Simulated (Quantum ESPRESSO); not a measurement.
# Angle-resolved view of monolayer GaS, part 6 of 8

How far below the vacuum do the levels of monolayer GaS lie, and where along the normal do they sit?

Quantum ESPRESSO 7.5; DFT, PBEsol, plane waves, ultrasoft GBRV pseudopotentials, scalar-relativistic (the session's first sound run).

So far. Step 2 (The crystal that the slab is cut from: self-consistent …): At this level the gap is 1.47 eV on the k-mesh of the self-consistent run, which can miss the band edges.

### 8. Bands by layer

The bands are solved at chosen points on the fixed potential, and their plane-wave coefficients give each state's share by layer.

The input, bands.in:

```
&control
  calculation = 'bands'
  prefix = 'pes'
  outdir = './tmp'
  pseudo_dir = './pp'
  verbosity = 'high'
/
&system
  ibrav = 0
  nat = 4
  ntyp = 2
  ecutwfc = 40.0
  ecutrho = 200.0
  occupations = 'smearing'
  nbnd = 33
  smearing = 'fd'
  degauss = 0.00147
/
&electrons
  conv_thr = 2.4e-08
  mixing_beta = 0.3
  electron_maxstep = 120
  mixing_mode = 'local-TF'
  diago_full_acc = .true.
/
ATOMIC_SPECIES
S 32.0600 s_pbesol_v1.4.uspp.F.UPF
Ga 69.7230 ga_pbesol_v1.4.uspp.F.UPF
CELL_PARAMETERS angstrom
 3.584999900 0.000000000 0.000000000
 -1.792499950 3.104699540 0.000000000
 0.000000000 0.000000000 19.650001070
ATOMIC_POSITIONS crystal
S 0.666666670 0.333333330 0.616359100
Ga 0.333333330 0.666666670 0.561676100
Ga 0.333333330 0.666666670 0.438323900
S 0.666666670 0.333333330 0.383640900
K_POINTS crystal
48
 0.33333333 0.33333333 0.00000000 1
 0.31666667 0.31666667 0.00000000 1
 0.30000000 0.30000000 0.00000000 1
 0.28333333 0.28333333 0.00000000 1
 0.26666667 0.26666667 0.00000000 1
 0.25000000 0.25000000 0.00000000 1
 ! [... 40 more points ...]
 0.36666667 0.26666667 0.00000000 1
 0.35000000 0.30000000 0.00000000 1
```

Started as:

```
OMP_NUM_THREADS=1 mpirun -n 4 pw.x -nk 4 -in bands.in > bands.out
```

The log of the run:

```text
[banner, memory and clock lines left out]
Program PWSCF v.7.5 starts

          URL

     Atomic positions and unit cell read from directory:
     ./tmp/pes.save/

     Message from routine setup:
     using ibrav=0 with symmetry is DISCOURAGED, use correct ibrav instead

     G-vector sticks info

     bravais-lattice index     =            0
     lattice parameter (alat)  =       6.7747  a.u.
     unit-cell volume          =    1475.9373 (a.u.)^3
     number of atoms/cell      =            4
     number of atomic types    =            2
     number of electrons       =        50.00
     number of Kohn-Sham states=           33
     kinetic-energy cutoff     =      40.0000  Ry
     charge density cutoff     =     200.0000  Ry
     Exchange-correlation= SLA  PW   PSX  PSC
                           (   1   4  10   8   0   0   0)

     celldm(1)=   6.774668  celldm(2)=   0.000000  celldm(3)=   0.000000
     celldm(4)=   0.000000  celldm(5)=   0.000000  celldm(6)=   0.000000

     crystal axes: (cart. coord. in units of alat)
               a(1) = (   1.000000   0.000000   0.000000 )
               a(2) = (  -0.500000   0.866025   0.000000 )
               a(3) = (   0.000000   0.000000   5.481172 )

     reciprocal axes: (cart. coord. in units 2 pi/alat)
               b(1) = (  1.000000  0.577351 -0.000000 )
               b(2) = (  0.000000  1.154701  0.000000 )
               b(3) = (  0.000000 -0.000000  0.182443 )

     PseudoPot. # 1 for S  read from file:
     ./pp/s_pbesol_v1.4.uspp.F.UPF
     Pseudo is Ultrasoft + core correction, Zval =  6.0
     Generated by new atomic code, or converted to UPF format
     Using radial grid of  907 points,  6 beta functions with:
                l(1) =   0
                l(2) =   0
                l(3) =   1
                l(4) =   1
                l(5) =   2
                l(6) =   2
     Q(r) pseudized with  8 coefficients,  rinner =    1.300   1.300   1.300
                                                       1.300   1.300

     PseudoPot. # 2 for Ga read from file:
     ./pp/ga_pbesol_v1.4.uspp.F.UPF
     Pseudo is Ultrasoft + core correction, Zval = 19.0
     Generated by new atomic code, or converted to UPF format
     Using radial grid of  871 points,  6 beta functions with:
                l(1) =   0
                l(2) =   0
                l(3) =   1
                l(4) =   1
                l(5) =   2
                l(6) =   2
     Q(r) pseudized with  8 coefficients,  rinner =    1.250   1.250   1.250
                                                       1.250   1.250

     atomic species   valence    mass     pseudopotential
     S                 6.00    32.06000     S ( 1.00)
     Ga               19.00    69.72300     Ga( 1.00)

     12 Sym. Ops. (no inversion) found

                                    s                        frac. trans.

      isym =  1     identity

 cryst.   s( 1) = (     1          0          0      )
                  (     0          1          0      )
                  (     0          0          1      )

 cart.    s( 1) = (  1.0000000  0.0000000  0.0000000 )
                  (  0.0000000  1.0000000  0.0000000 )
                  (  0.0000000  0.0000000  1.0000000 )

      isym =  2     180 deg rotation - cart. axis [0,1,0]

 cryst.   s( 2) = (    -1          0          0      )
                  (     1          1          0      )
                  (     0          0         -1      )

 cart.    s( 2) = ( -1.0000000  0.0000000  0.0000000 )
                  (  0.0000000  1.0000000  0.0000000 )
                  (  0.0000000  0.0000000 -1.0000000 )

      isym =  3     120 deg rotation - cryst. axis [0,0,1]

 cryst.   s( 3) = (     0          1          0      )
                  (    -1         -1          0      )
                  (     0          0          1      )

 cart.    s( 3) = ( -0.5000000 -0.8660258  0.0000000 )
                  (  0.8660250 -0.5000000  0.0000000 )
                  (  0.0000000  0.0000000  1.0000000 )

      isym =  4     120 deg rotation - cryst. axis [0,0,-1]

 cryst.   s( 4) = (    -1         -1          0      )
                  (     1          0          0      )
                  (     0          0          1      )

 cart.    s( 4) = ( -0.5000000  0.8660258  0.0000000 )
                  ( -0.8660250 -0.5000000  0.0000000 )
                  (  0.0000000  0.0000000  1.0000000 )

      isym =  5     180 deg rotation - cryst. axis [1,-1,0]

 cryst.   s( 5) = (     0         -1          0      )
[...]
cart.    s( 5) = (  0.5000000 -0.8660258  0.0000000 )
[...]
isym =  6     180 deg rotation - cryst. axis [2,1,0]

 cryst.   s( 6) = (     1          1          0      )
[...]
cart.    s( 6) = (  0.5000000  0.8660258  0.0000000 )
[...]
isym =  7     inv. 180 deg rotation - cart. axis [0,0,1]

 cryst.   s( 7) = (     1          0          0      )
[...]
cart.    s( 7) = (  1.0000000  0.0000000  0.0000000 )
[...]
isym =  8     inv. 180 deg rotation - cart. axis [1,0,0]

 cryst.   s( 8) = (    -1          0          0      )
[...]
cart.    s( 8) = ( -1.0000000  0.0000000  0.0000000 )
[...]
isym =  9     inv.  60 deg rotation - cryst. axis [0,0,1]

 cryst.   s( 9) = (    -1         -1          0      )
[...]
cart.    s( 9) = ( -0.5000000  0.8660258  0.0000000 )
[...]
isym = 10     inv.  60 deg rotation - cryst. axis [0,0,-1]

 cryst.   s(10) = (     0          1          0      )
[...]
cart.    s(10) = ( -0.5000000 -0.8660258  0.0000000 )
[...]
isym = 11     inv. 180 deg rotation - cryst. axis [0,1,0]

 cryst.   s(11) = (     1          1          0      )
                  (     0         -1          0      )
                  (     0          0          1      )

 cart.    s(11) = (  0.5000000  0.8660258  0.0000000 )
                  (  0.8660250 -0.5000000  0.0000000 )
                  (  0.0000000  0.0000000  1.0000000 )

      isym = 12     inv. 180 deg rotation - cryst. axis [1,1,0]

 cryst.   s(12) = (     0         -1          0      )
                  (    -1          0          0      )
                  (     0          0          1      )

 cart.    s(12) = (  0.5000000 -0.8660258  0.0000000 )
                  ( -0.8660250 -0.5000000  0.0000000 )
                  (  0.0000000  0.0000000  1.0000000 )

   Cartesian axes

     site n.     atom                  positions (alat units)
         1        S      tau(   1) = (   0.5000000   0.2886750   3.3783702  )
[...]
k(    1) = (   0.3333333   0.5773505   0.0000000), wk =   0.0416667
        k(    2) = (   0.3166667   0.5484830   0.0000000), wk =   0.0416667
        k(    3) = (   0.3000000   0.5196155   0.0000000), wk =   0.0416667
        k(    4) = (   0.2833333   0.4907480   0.0000000), wk =   0.0416667
        k(    5) = (   0.2666667   0.4618804   0.0000000), wk =   0.0416667
        k(    6) = (   0.2500000   0.4330129   0.0000000), wk =   0.0416667
        k(    7) = (   0.2333333   0.4041454   0.0000000), wk =   0.0416667
        k(    8) = (   0.2166667   0.3752779   0.0000000), wk =   0.0416667
        k(    9) = (   0.2000000   0.3464103   0.0000000), wk =   0.0416667
        k(   10) = (   0.1833333   0.3175428   0.0000000), wk =   0.0416667
        k(   11) = (   0.1666667   0.2886753   0.0000000), wk =   0.0416667
        k(   12) = (   0.1500000   0.2598077   0.0000000), wk =   0.0416667
        k(   13) = (   0.1333333   0.2309402   0.0000000), wk =   0.0416667
        k(   14) = (   0.1166667   0.2020727   0.0000000), wk =   0.0416667
        k(   15) = (   0.1000000   0.1732052   0.0000000), wk =   0.0416667
        k(   16) = (   0.0833333   0.1443376   0.0000000), wk =   0.0416667
[...]
cryst. coord.
[...]
k(   41) = (   0.4666667   0.0666667   0.0000000), wk =   0.0416667
        k(   42) = (   0.4500000   0.1000000   0.0000000), wk =   0.0416667
        k(   43) = (   0.4333333   0.1333333   0.0000000), wk =   0.0416667
        k(   44) = (   0.4166667   0.1666667   0.0000000), wk =   0.0416667
        k(   45) = (   0.4000000   0.2000000   0.0000000), wk =   0.0416667
        k(   46) = (   0.3833333   0.2333333   0.0000000), wk =   0.0416667
        k(   47) = (   0.3666667   0.2666667   0.0000000), wk =   0.0416667
        k(   48) = (   0.3500000   0.3000000   0.0000000), wk =   0.0416667

     Dense  grid:    70463 G-vectors     FFT dimensions: (  32,  32, 180)

     Smooth grid:    50603 G-vectors     FFT dimensions: (  27,  27, 150)

     Dynamical RAM for                 wfc:       3.17 MB

     Dynamical RAM for     wfc (w. buffer):       3.17 MB

     Dynamical RAM for           str. fact:       2.15 MB

     Dynamical RAM for           local pot:       0.00 MB

     Dynamical RAM for          nlocal pot:       6.93 MB

     Dynamical RAM for                qrad:       2.27 MB

     Dynamical RAM for          rho,v,vnew:       7.44 MB

     Dynamical RAM for           G-vectors:       4.42 MB

     Dynamical RAM for          h,s,v(r/c):       0.20 MB

     Dynamical RAM for          <psi|beta>:       0.04 MB

     Dynamical RAM for                 psi:       6.35 MB

     Dynamical RAM for                hpsi:       6.35 MB

     Dynamical RAM for                spsi:       6.35 MB

     Dynamical RAM for      wfcinit/wfcrot:       6.37 MB

     Dynamical RAM for           addusdens:      51.34 MB

     The potential is recalculated from file :
     ./tmp/pes.save/charge-density

     negative rho (up, down):  3.390E-04 0.000E+00
     Starting wfcs are   32 randomized atomic wfcs +    1 random wfcs

     Band Structure Calculation
     Davidson diagonalization with overlap

     Computing kpt #:     1  of    12 on this pool

     Computing kpt #:     2  of    12 on this pool

     Computing kpt #:     3  of    12 on this pool

     Computing kpt #:     4  of    12 on this pool

     Computing kpt #:     5  of    12 on this pool

     Computing kpt #:     6  of    12 on this pool

     Computing kpt #:     7  of    12 on this pool

     Computing kpt #:     8  of    12 on this pool

     Computing kpt #:     9  of    12 on this pool

     Computing kpt #:    10  of    12 on this pool

     Computing kpt #:    11  of    12 on this pool

     Computing kpt #:    12  of    12 on this pool

     ethr =  4.80E-11,  avg # of iterations = 58.4

     End of band structure calculation

          k = 0.3333 0.5774 0.0000 (  6333 PWs)   bands (ev):

   -94.7470 -94.7470 -94.7457 -94.7457 -94.7121 -94.6953 -15.7244 -15.6538
   -15.5037 -15.4430 -15.3502 -15.3157 -15.3063 -15.2228 -15.2115 -15.0594
   -12.7453 -12.6327  -8.0496  -7.1543  -5.6247  -5.2038  -3.6000  -2.9251
    -2.7411   1.3216   2.6322   3.6577   4.4422   5.9566   6.7919   7.3665
     7.3845

          k = 0.3167 0.5485 0.0000 (  6335 PWs)   bands (ev):

   -94.7470 -94.7470 -94.7458 -94.7457 -94.7121 -94.6953 -15.7243 -15.6535
   -15.5038 -15.4426 -15.3509 -15.3151 -15.3063 -15.2238 -15.2105 -15.0596
   -12.7566 -12.6425  -8.0477  -7.1531  -5.5927  -5.1708  -3.6363  -2.9322
    -2.7116   1.3442   2.6222   3.6493   4.4623   5.8792   6.7206   7.3408
     7.4150

          k = 0.3000 0.5196 0.0000 (  6327 PWs)   bands (ev):

   -94.7470 -94.7470 -94.7457 -94.7456 -94.7122 -94.6953 -15.7236 -15.6523
   -15.5041 -15.4416 -15.3525 -15.3137 -15.3065 -15.2260 -15.2083 -15.0603
   -12.7929 -12.6739  -8.0343  -7.1397  -5.5021  -5.0793  -3.7415  -2.9550
    -2.6241   1.4100   2.6019   3.6216   4.5143   5.7141   6.6008   7.2132
     7.2991

          k = 0.2833 0.4907 0.0000 (  6315 PWs)   bands (ev):

   -94.7470 -94.7469 -94.7457 -94.7455 -94.7121 -94.6954 -15.7221 -15.6501
   -15.5046 -15.4400 -15.3544 -15.3122 -15.3071 -15.2285 -15.2058 -15.0616
   -12.8561 -12.7288  -7.9992  -7.1002  -5.3624  -4.9413  -3.8937  -2.9945
    -2.4948   1.5128   2.5853   3.5749   4.5801   5.5275   6.5008   6.8733
     7.2442

          k = 0.2667 0.4619 0.0000 (  6307 PWs)   bands (ev):

[...]
7.0795

          k = 0.2500 0.4330 0.0000 (  6297 PWs)   bands (ev):

[...]
6.8442

          k = 0.2333 0.4041 0.0000 (  6299 PWs)   bands (ev):

[...]
6.6607

          k = 0.2167 0.3753 0.0000 (  6309 PWs)   bands (ev):

[...]
6.7234

          k = 0.2000 0.3464 0.0000 (  6293 PWs)   bands (ev):

[...]
6.5351

          k = 0.1833 0.3175 0.0000 (  6303 PWs)   bands (ev):

[...]
6.2736

          k = 0.1667 0.2887 0.0000 (  6297 PWs)   bands (ev):

[...]
6.0128

          k = 0.1500 0.2598 0.0000 (  6301 PWs)   bands (ev):

[...]
5.7804

          k = 0.1333 0.2309 0.0000 (  6301 PWs)   bands (ev):

[...]
5.5885

          k = 0.1167 0.2021 0.0000 (  6285 PWs)   bands (ev):

[...]
5.5036

          k = 0.1000 0.1732 0.0000 (  6271 PWs)   bands (ev):

[...]
5.5451

          k = 0.0833 0.1443 0.0000 (  6273 PWs)   bands (ev):

[...]
5.5619

[...]
k = 0.4667 0.3464 0.0000 (  6338 PWs)   bands (ev):

[...]
7.8652

          k = 0.4500 0.3753 0.0000 (  6324 PWs)   bands (ev):

[...]
7.9266

          k = 0.4333 0.4041 0.0000 (  6330 PWs)   bands (ev):

[...]
8.0048

          k = 0.4167 0.4330 0.0000 (  6334 PWs)   bands (ev):

[...]
8.0737

          k = 0.4000 0.4619 0.0000 (  6311 PWs)   bands (ev):

[...]
8.0190

          k = 0.3833 0.4907 0.0000 (  6303 PWs)   bands (ev):

[...]
7.8912

          k = 0.3667 0.5196 0.0000 (  6313 PWs)   bands (ev):

   -94.7470 -94.7468 -94.7458 -94.7456 -94.7121 -94.6953 -15.7244 -15.6530
   -15.5040 -15.4414 -15.3532 -15.3127 -15.3061 -15.2266 -15.2079 -15.0599
   -12.7809 -12.6637  -8.0611  -7.1724  -5.4911  -5.0600  -3.6980  -2.9482
    -2.6742   1.4036   2.5703   3.6411   4.5023   5.5495   6.3311   7.2807
     7.6290

          k = 0.3500 0.5485 0.0000 (  6327 PWs)   bands (ev):

   -94.7470 -94.7470 -94.7458 -94.7456 -94.7121 -94.6953 -15.7244 -15.6536
   -15.5038 -15.4426 -15.3510 -15.3150 -15.3063 -15.2239 -15.2104 -15.0596
   -12.7551 -12.6412  -8.0512  -7.1575  -5.5912  -5.1682  -3.6297  -2.9314
    -2.7191   1.3435   2.6180   3.6518   4.4617   5.8513   6.6631   7.3432
     7.4448

     XML data file, pseudopotentials, collected wavefunctions

                                        0.00s GPU  (     759 calls)
```

Wall time 27 s (4 MPI ranks of Intel Xeon 6975P-C (Granite Rapids), shared host).

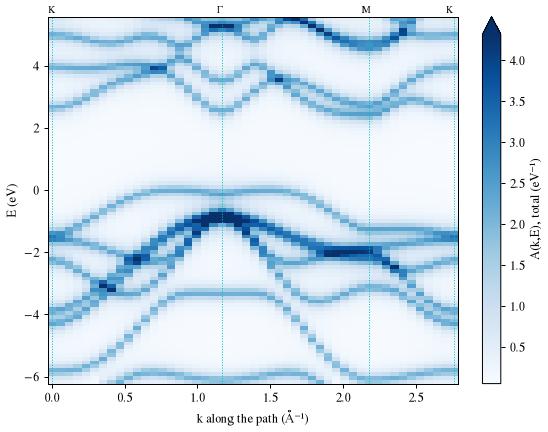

A(k,E), total over k along the path and E. Zero: valence-band maximum.

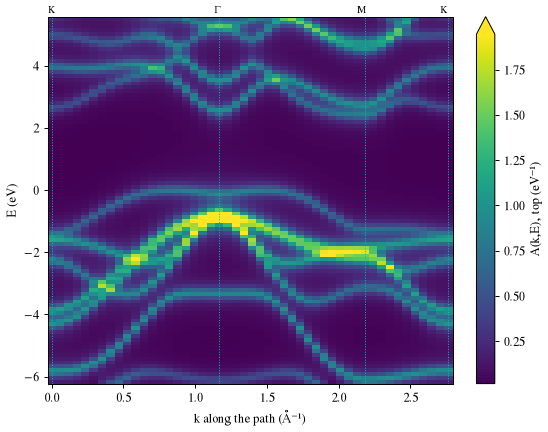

A(k,E), top over k along the path and E. Zero: valence-band maximum.

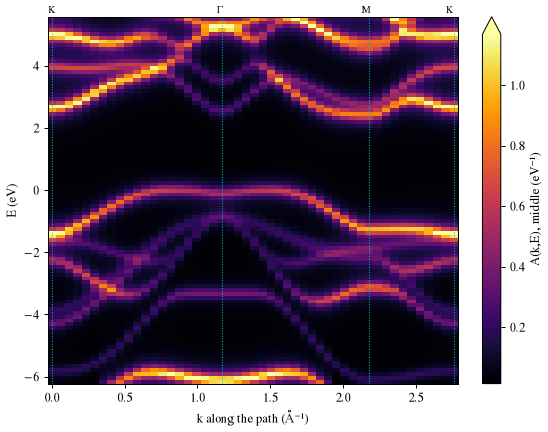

A(k,E), middle over k along the path and E. Zero: valence-band maximum.

Peaks of A(k,E) at the labelled points: for each region the eleven nearest the zero at most, each over 6 % of that point's highest, and the highest may be left out; weight and spread sum the levels within three half widths or 0.3 eV, so near peaks share levels. Peaks of the spectral function, the first 40 of 71 rows:

```csv
point,weight on,E (eV),A (1/eV),weight near the peak,rms spread of levels (eV)
K,total,-5.83,2.164,1,0
K,total,-4.29,2.403,2,0.21
K,total,-3.89,2.415,2,0.21
K,total,-2.27,2.318,1,0
K,total,-1.55,3.201,2,0.092
K,total,-1.49,3.185,2,0.092
K,total,2.65,2.169,1,0
K,total,3.95,2.219,1,0
K,total,4.97,2.258,1,0
K,top,-5.83,0.983,0.455,0
K,top,-4.29,1.021,0.882,0.21
K,top,-3.89,1.1,0.882,0.21
K,top,-2.27,0.893,0.386,0
K,top,-1.59,1.192,0.667,0.087
K,top,2.65,0.484,0.22,0
K,top,3.95,0.766,0.349,0
K,top,4.97,0.493,0.209,0
K,middle,-5.83,0.198,0.09,0
K,middle,-4.31,0.362,0.235,0.198
K,middle,-3.89,0.215,0.235,0.198
K,middle,-2.27,0.532,0.227,0
K,middle,-1.43,1.296,0.665,0.068
K,middle,2.65,1.201,0.56,0
K,middle,3.95,0.687,0.302,0
K,middle,4.97,1.272,0.582,0
Γ,total,-6.11,2.137,1,0
Γ,total,-3.33,2.167,1,0
Γ,total,-0.85,7.643,4,0.053
Γ,total,-0.13,2.48,1,0
Γ,total,2.53,2.223,1,0
Γ,total,3.51,2.244,1,0
Γ,total,5.25,4.601,2,0
Γ,top,-6.11,0.455,0.211,0
Γ,top,-3.33,0.894,0.413,0
Γ,top,-0.85,3.658,1.92,0.053
Γ,top,-0.13,0.962,0.372,0
Γ,top,2.53,0.967,0.436,0
Γ,top,3.51,0.99,0.444,0
Γ,top,5.25,1.484,0.643,0
Γ,middle,-6.11,1.227,0.578,0
```

States with weight above 0.08 nearest the zero at K of the zone, within the window kept, -6.4 to 5.5 eV (levels that the program groups as degenerate share a row):

```csv
E (eV),"weight, total","weight, top","weight, middle"
-5.83,1.00,0.46,0.09
-4.30,1.00,0.42,0.16
-3.88,1.00,0.46,0.08
-2.28,1.00,0.39,0.23
-1.60,1.00,0.45,0.11
-1.42,1.00,0.22,0.56
2.65,1.00,0.22,0.56
3.96,1.00,0.35,0.30
4.98,1.00,0.21,0.58
```

States with weight above 0.08 nearest the zero at Γ of the zone, within the window kept, -6.4 to 5.5 eV (levels that the program groups as degenerate share a row):

```csv
E (eV),"weight, total","weight, top","weight, middle"
-6.11,1.00,0.21,0.58
-3.32,1.00,0.41,0.17
-0.91,2.00,0.95,0.10
-0.80,2.00,0.97,0.06
-0.11,1.00,0.37,0.26
2.53,1.00,0.44,0.13
3.52,1.00,0.44,0.11
5.26,2.00,0.64,0.71
```

States with weight above 0.08 nearest the zero at M of the zone, within the window kept, -6.4 to 5.5 eV (levels that the program groups as degenerate share a row):

```csv
E (eV),"weight, total","weight, top","weight, middle"
-6.10,1.00,0.46,0.09
-3.14,1.00,0.31,0.37
-2.24,1.00,0.45,0.10
-2.00,1.00,0.47,0.06
-1.87,1.00,0.44,0.12
-1.26,1.00,0.28,0.45
2.40,1.00,0.32,0.37
2.74,1.00,0.41,0.17
4.54,1.00,0.37,0.26
4.78,1.00,0.35,0.29
```

[end of part 6 of 8]

[Logs are printed without paths, hosts, clocks, repeated set-up lines and the standing remarks that a program may print on its own settings, such as how far it seeks lower states.]

[Hosts, paths, dates, database ids (printed as entryN), source tags and the programs' standing remarks are cut or masked in the printed files.]

[Maps of the electrostatic potential energy from the unnamed code leave out the sawtooth potential of an applied field or a dipole correction, so their vacuum need not be flat; work functions include it.]
